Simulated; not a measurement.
# Electronic density of states of BaTe

BaTe (space group Fm3̄m, No. 225), with a = 6.820 Å. An HSE06 calculation by the program (a plane-wave cutoff of 420 eV and 6 × 6 × 6 k-points). The curves are smoothed (Gaussian, σ = 0.25 eV). Zero is the top of the valence band.

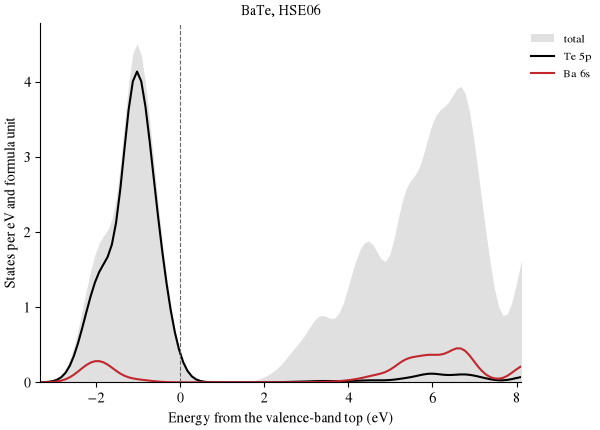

At the top of the valence band, within 1 eV of its edge, the states are almost purely Te 5p (92 %). The gap is 2.1 eV wide. The tallest filled peak in the plot stands near −1.0 eV and is nearly all Te 5p (92 %). The upper valence band spans 2.7 eV and holds 6 electrons per formula unit.

Spin–orbit coupling is left out; with Te it would split and shift some states.

Cost of the run (SCF and DOS, HSE06, BaTe, 2 atoms, k-mesh 6×6×6, cutoff 420 eV): 23 s of wall time on 2 threads of Arm Neoverse V2, shared host.
